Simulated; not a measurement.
# Single-point calculation of CaGaSiH

System: CaGaSiH (P3m1, 4 atoms in the cell).
Method: DFT, PBE, plane waves, PAW, no spin polarisation.

The structure derives from an entry of the Crystallography Open Database. The geometry comes from this level: r2SCAN (a point of a series of strains). It belongs to a series of runs on one base structure; here: epitaxial_xy strain -4.8%. Figures and captions count atoms from 1; the log counts them from 0 in places.

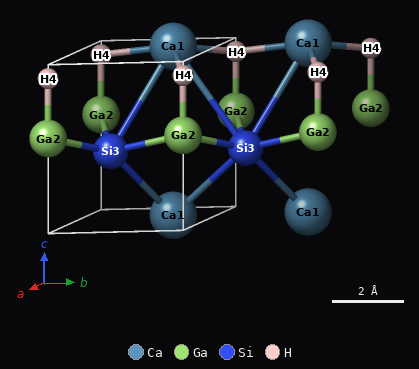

**Figure 1.** The input geometry (ball-and-stick view of the cell of the calculation, repeated 1 × 2 × 1, seen slightly off an axis; atoms are numbered from 1 in the order of the input). An atom can appear more than once, as a periodic image.

Input
```yaml
crystal:
  lattice:
    - [3.871087192, 0.0, 0.0]
    - [-1.935543596, 3.3524598486, 0.0]
    - [0.0, 0.0, 4.9003293032]
  atoms:
    - { symbol: Ca, position: [0.3333333333, 0.6666666667, 0.001457189] }
    - { symbol: Ga, position: [0.0, 0.0, 0.5630213028] }
    - { symbol: Si, position: [0.6666666667, 0.3333333333, 0.4336589742] }
    - { symbol: H, position: [0.0, 0.0, 0.917362534] }
kpoints:
  mp_grid: { grid: [12, 12, 6] }
  band_path:
    path:
      - [0.0, 0.0, 0.0]
      - [0.5, 0.0, 0.0]
      - [0.3333333333, 0.3333333333, 0.0]
      - [0.0, 0.0, 0.5]
      - [0.5, 0.0, 0.5]
      - [0.3333333333, 0.3333333333, 0.5]
    npoints: 1
hamiltonian:
  xc: pbe
scf:
  occupations: { method: fermi_dirac, width: 0.02 }
  n_extra_bands: 5
output:
  forces: true
  stress: true
  eigenvalues: true
```

Hardware: 4 threads of Arm Neoverse N1, 24 GiB of memory available, shared host.

Launched with:
```bash
dft run input.yaml --threads 4 --pin off --max-ram 4608MiB --backend cpu --events-out ev --progress --plain --runs-dir out
```

The program's output
```
scf.n_extra_bands = 5 over 14 filled bands (N_el = 28.0): the run solves 19 bands
Engine: dft, aarch64-unknown-linux-gnu
Pseudopotentials: kind: paw
Pseudopotential: Ca, paw, valence charge 10, recommended cutoff 420 eV (normal), Ca.paw
Pseudopotential: Ga, paw, valence charge 13, recommended cutoff 420 eV (normal), Ga.paw
Pseudopotential: Si, paw, valence charge 4, recommended cutoff 420 eV (normal), Si.paw
Pseudopotential: H, paw, valence charge 1, recommended cutoff 420 eV (normal), H.paw
Functional definition: PBE
  parameter kappa = 0.804
  parameter beta = 0.06672455060314922
  exchange = pbe_x(kappa = kappa, mu = beta*pi^2/3)
  correlation = pbe_c(beta = beta)
Crystal: 4 atoms, lattice volume = 63.595 Å³
Basis set: ecut = 420 eV, 1253 PW (Γ), exchange–correlation on 54×54×72 points (8 copies of the dense FFT grid, shifted against one another)
Bands: 19, of which v1, the nominal top of the filled ones, is band 14 counted from 1 (13 counted from 0)
Symmetry: 6 space group operations
Space group: P3m1 (ITA 156), of the structure as read, at distance tolerance 4.0e-5 Å
k-points: 100 of 864 (time reversal used)
Non-local potential: Ca, projectors of the file, l = 0: 3, l = 1: 2, l = 2: 2
Non-local potential: Ga, projectors of the file, l = 0: 2, l = 1: 2, l = 2: 3, l = 3: 1
Non-local potential: Si, projectors of the file, l = 0: 2, l = 1: 2, l = 2: 2
Non-local potential: H, projectors of the file, l = 0: 2, l = 1: 1
PAW form: soft (Blöchl's): semilocal exchange-correlation on the pseudo side does not see the compensation charge
PAW one-centre angular grid: Ca, 110 points (default); XC on 64 Gauss nodes
PAW one-centre angular grid: Ga, 590 points (default); XC on 64 Gauss nodes
PAW one-centre angular grid: Si, 110 points (default); XC on 64 Gauss nodes
PAW one-centre angular grid: H, 110 points (default); XC on 64 Gauss nodes
Initial density: superposition of atomic densities (neutral atoms: chi_scale 0, normalization atom), corrected by the library's trained network
Initial wavefunctions: pseudopotential atomic-orbital guess
Functional: x = pbe(κ = 0.804, μ = 0.2195149727645171), c = pbe(β = 0.06672455060314922)
SCF iter   1: F=—  HF=-6252.805039 eV  |F-HF|=—  |Δ(HF+E_count)|=         —  Δρ=3.22e-3  dr2=1.49e-2  ethr=1.77e-3  ⟨swp⟩=7.6  Hψ=11349  notcnv=0
preconditioner: auto → Resta (q_TF=auto, 2.380 Å⁻¹)  ε∞=3.3  [insulator: Δε(μ)=0.162 eV  Ē_g=15.666 eV  σ=0.020 eV  W_gap=0.96  n_scr=20 (ndim 8)  ℏωp=23.7 eV  f_vac=0.000  D(μ)=0.01/eV (n_scr^D=0)  ε∞_Penn≈3.3]
SCF iter   2: F=—  HF=-6252.802875 eV  |F-HF|=—  |Δ(HF+E_count)|=   2.16e-3  Δρ=1.88e-3  dr2=3.09e-3  ethr=5.34e-5  ⟨swp⟩=2.0  Hψ=3149  notcnv=0  defer=88
SCF iter   3: F=—  HF=-6252.802533 eV  |F-HF|=—  |Δ(HF+E_count)|=   3.41e-4  Δρ=6.37e-4  dr2=4.35e-4  ethr=1.11e-5  ⟨swp⟩=2.2  Hψ=3180  notcnv=0  defer=88
SCF iter   4: F=—  HF=-6252.802452 eV  |F-HF|=—  |Δ(HF+E_count)|=   8.17e-5  Δρ=2.50e-4  dr2=4.87e-5  ethr=1.55e-6  ⟨swp⟩=2.0  Hψ=2855  notcnv=0  defer=88
SCF iter   5: F=—  HF=-6252.802440 eV  |F-HF|=—  |Δ(HF+E_count)|=   1.19e-5  Δρ=1.08e-4  dr2=5.71e-6  ethr=1.74e-7  ⟨swp⟩=2.0  Hψ=2813  notcnv=0  defer=88
SCF iter   6: F=—  HF=-6252.802442 eV  |F-HF|=—  |Δ(HF+E_count)|=   2.39e-6  Δρ=2.04e-5  dr2=2.48e-7  ethr=2.04e-8  ⟨swp⟩=2.0  Hψ=2814  notcnv=0  defer=88
SCF iter   7: F=-6252.802442 eV  HF=-6252.802442 eV  |F-HF|=1.88e-9  |Δ(HF+E_count)|=   1.61e-7  Δρ=4.03e-6  dr2=1.35e-8  ethr=3.57e-10  ⟨swp⟩=7.7  Hψ=9381  notcnv=0
SCF 1 converged in 7 iterations: F = -6252.802442 eV  dr2 = 1.35e-8
  greatest PAW one-centre occupation: 0.995 electrons in one spin orbital (limit 2), on the Ca atom at site 0 (counted from 0), in its partial waves of l = 0
```

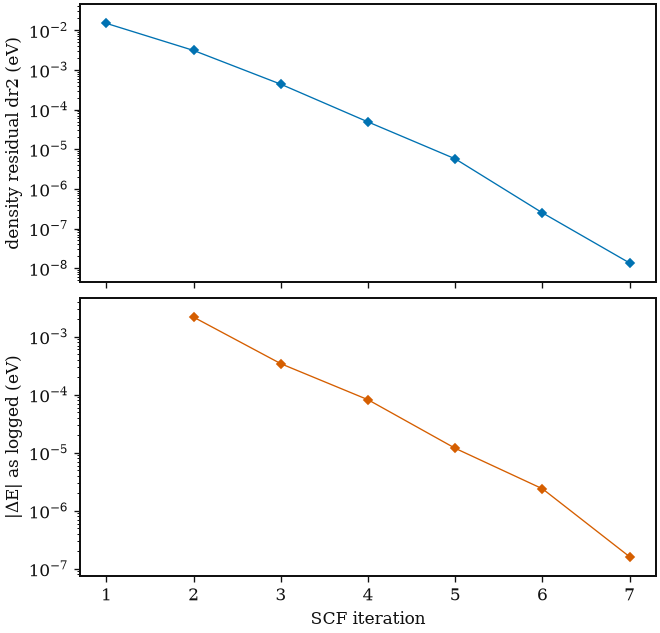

**Figure 2.** Convergence of the self-consistent field: density residual dr2 and size of the energy change against the SCF iteration. The residual falls at every step.

```
NSCF: frozen V_eff on 6 k-points
SCF converged after 7 iterations
Free energy (F): -6252.802442 eV
Harris-Foulkes:  -6252.802442 eV  (|F-HF|=1.88e-9)
Internal energy: -6252.802377 eV  (E = F + TS)
E sigma→0 (E₀):  -6252.802410 eV
Entropy (-TS):   -0.000065 eV (-0.016 meV/atom)
Fermi energy:    9.102040 eV
--- Per-component energies (eV) ---
  E_band       = -163.881381
  E_kinetic    = 452.745093
  E_local      = -2830.510740  (includes V_loc(G=0)·N_el)
  E_nonlocal   = 514.219495
  E_hartree    = 1232.871241
  E_xc         = -273.862758
  E_vxc        = -292.027892  (∫ρ·V_xc dr)
  E_paw        = -3357.811323  (= ΣΔE_a)
  E_vpaw       = -474.048600  (= ΣTr[D̂ρ^β])
  E_aug_tail   = -0.001332  (compensation charges beyond the density's cutoff)
  E_ewald      = -1990.452054
  E_smearing   = -0.000065  (= −TS)
  E_closure    = -0.000000  (closes the sum)
  Σ components = -6252.802442   (vs F -6252.802442, Δ=0.00e0)
--- Forces (eV/Å), atoms counted from 1 ---
  atom   1  Ca     0.00000000     0.00000000     0.01666321
  atom   2  Ga     0.00000000     0.00000000    -0.02254165
  atom   3  Si     0.00000000    -0.00000000    -0.15889477
  atom   4  H      0.00000000    -0.00000000     0.16472372
  max |Σ_I F_I| component: 4.95e-5 eV/Å
--- Stress (GPa, compression-positive) ---
       12.491013       0.000000       0.000000
        0.000000      12.491013      -0.000000
        0.000000       0.000000       1.182089
  P = ⅓ Tr σ = 8.7214 GPa (87.214 kbar)
--- Band table (eV; the first three rows and the last of 100) ---
  k-point 0: bands = ["-32.2922", "-13.3925", "-13.2547", "-13.2547", "-6.1849", "-6.1189", "-6.1189", "-6.0419", "-6.0419", "-2.2742", "3.6175", "6.0959", "8.5131", "8.5131", "10.9406", "12.2497", "12.2497", "12.5055", "12.5055"]
  k-point 1: bands = ["-32.2921", "-13.3970", "-13.2546", "-13.2546", "-6.1831", "-6.1191", "-6.1191", "-6.0420", "-6.0420", "-2.1613", "2.9752", "6.8337", "8.6174", "8.6174", "11.0329", "11.5639", "11.5639", "12.2204", "12.2204"]
  k-point 2: bands = ["-32.2920", "-13.4059", "-13.2543", "-13.2543", "-6.1795", "-6.1195", "-6.1195", "-6.0421", "-6.0421", "-1.8981", "2.0541", "8.0018", "8.8781", "8.8781", "10.9259", "10.9259", "11.2395", "11.7068", "11.7068"]
  k-point 99: bands = ["-32.2776", "-13.3759", "-13.3732", "-13.3517", "-6.1437", "-6.1291", "-6.1009", "-6.0450", "-6.0376", "1.2695", "1.4199", "3.9752", "4.8960", "6.9031", "10.4811", "12.4504", "12.5520", "13.0344", "13.1458"]
```

File bands.tsv
```
# k_distance	band_0	band_1	band_2	band_3	band_4	band_5	band_6	band_7	band_8	band_9	band_10	band_11	band_12	band_13	band_14	band_15	band_16	band_17	band_18
# fermi_ev = 9.102040
# lock_threshold_ev = 1e-6
# [0, 0, 0] at k_distance = 0.000000
# [0.5, 0, 0] at k_distance = 0.937101
# [0.3333333333, 0.3333333333, 0] at k_distance = 1.478136
# [0, 0, 0.5] at k_distance = 2.735866
# [0.5, 0, 0.5] at k_distance = 3.672967
# [0.3333333333, 0.3333333333, 0.5] at k_distance = 4.214002
# levels_relative_to = fermi_ev
# free_energy_ev = -6252.802442
# largest_residual_norms_ev = 8.573e-4 1.970e-4 1.168e-3 1.049e-3 1.047e-3 1.060e-3 1.158e-3 9.198e-4 1.080e-3 6.312e-4 1.200e-3 1.397e-3 2.181e-3 1.656e-3 9.838e-4 1.721e-3 8.336e-4 7.763e-4 1.640e-3
0.000000	-41.394242	-22.494532	-22.356763	-22.356763	-15.286903	-15.220922	-15.220922	-15.143964	-15.143964	-11.376251	-5.484581	-3.006122	-0.588909	-0.588909	1.838570	3.147710	3.147710	3.403440	3.403440
0.937101	-41.381483	-22.520648	-22.469007	-22.390475	-15.272093	-15.226774	-15.196463	-15.158377	-15.123843	-8.859932	-7.594025	-4.205316	-2.017259	-1.587428	0.081142	1.293016	2.031634	2.436373	4.426144
1.478136	-41.379890	-22.480846	-22.466027	-22.455233	-15.248349	-15.238781	-15.199123	-15.148675	-15.139165	-8.127703	-7.697074	-4.718525	-3.730173	-1.479165	0.052181	1.724224	3.562234	3.967389	5.070884
2.735866	-41.393955	-22.512352	-22.356134	-22.356134	-15.279827	-15.221757	-15.221757	-15.144155	-15.144155	-10.840800	-7.452871	-0.507343	-0.045132	-0.045132	1.535786	1.535786	2.222605	2.376647	2.376647
3.672967	-41.381266	-22.517028	-22.478932	-22.389991	-15.269304	-15.223995	-15.194849	-15.160021	-15.123374	-8.753684	-7.114993	-5.385824	-2.526848	-2.266281	1.456407	2.053499	3.015536	4.354992	4.559128
4.214002	-41.379679	-22.477904	-22.475210	-22.453739	-15.245756	-15.231156	-15.202962	-15.147055	-15.139628	-7.832533	-7.682124	-5.126829	-4.206042	-2.198951	1.379026	3.348375	3.449948	3.932377	4.043762
```

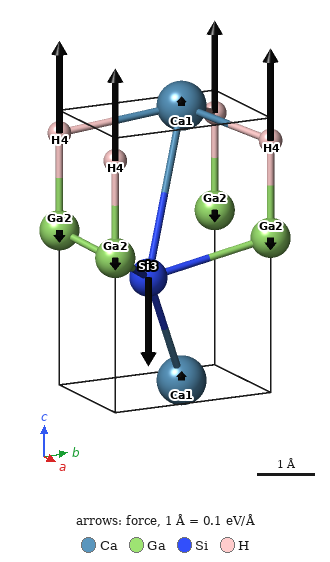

**Figure 3.** Forces on the atoms as black arrows (ball-and-stick view of the cell of the calculation, seen slightly off an axis; atoms are numbered from 1 in the order of the input). The largest act on H4 (0.16 eV/Å); Si3 (0.16 eV/Å). The geometry is not a stationary point of this energy.

Results in brief

- outcome: converged
- space group (tolerance 0.01 Å): P3m1 (156)
- electrons treated: 28
- free energy: −6252.8024 eV
- Fermi energy: 9.102 eV
- band gap: 0.10 eV
- pressure: 8.72 GPa
- largest force (length of the vector): 0.165 eV/Å
- wall time: 6.9 s (CPU time 26 s)
- peak memory: 0.45 GiB
